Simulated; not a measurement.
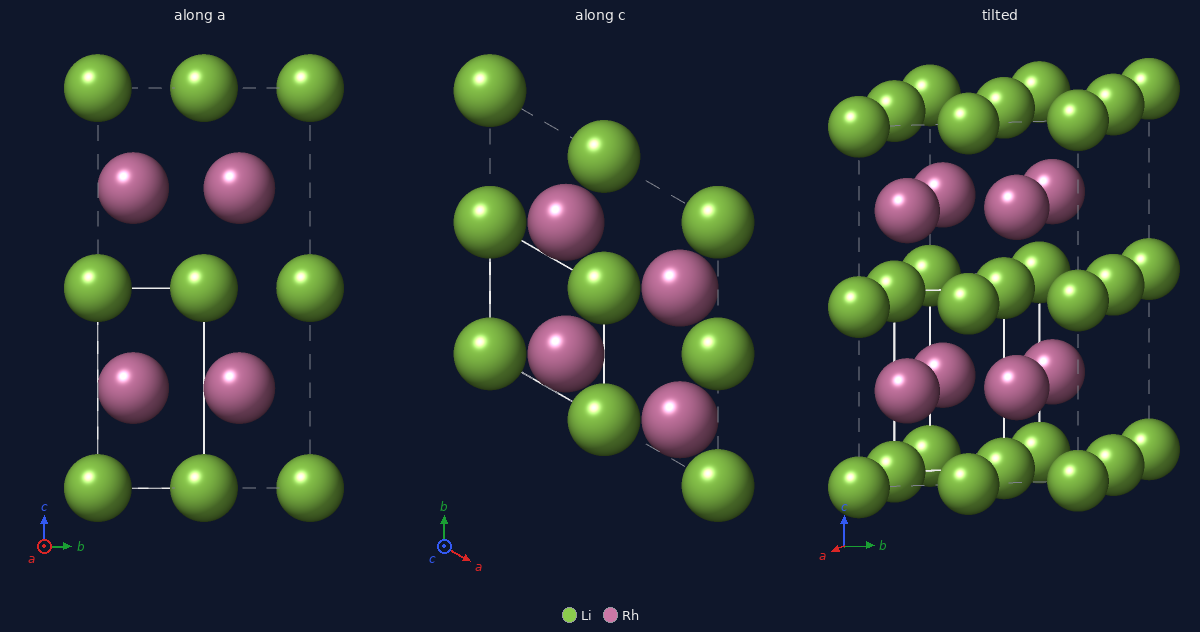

Structure drawing (spheres-only), viewed along the a axis, along the c axis and slightly off an axis. The conventional unit cell (solid box) is repeated to 2×2×2 cells.

Write a short crystallographic description.

- It has the composition LiRh.
- It belongs to space group P-6m2 (No. 187) and has a primitive hexagonal lattice.
- It has 2 atoms to the cell (1 Li, 1 Rh).
- Li is linked to six Li and six Rh in an anticuboctahedral arrangement. Around each Rh lie six Li and six Rh in an anticuboctahedral arrangement.

The initial geometry was a structure listed in the Materials Project. Earlier steps of the study may have refined or changed the cell and positions. It went into a calculation with the program.

At this level of theory the cell isn't at rest (compressed, at 16 GPa), so its distances can differ from those at equilibrium, the more so the softer the solid.

The BLYP single point behind this (2 atoms in its input) took 5.4 s (wall time) on one thread (processor not recorded). The command was `dft run input.yaml --threads 1 --pin off --max-ram 1331MiB --backend cpu --events-out ev --progress --plain --runs-dir out`. The program was a development build.
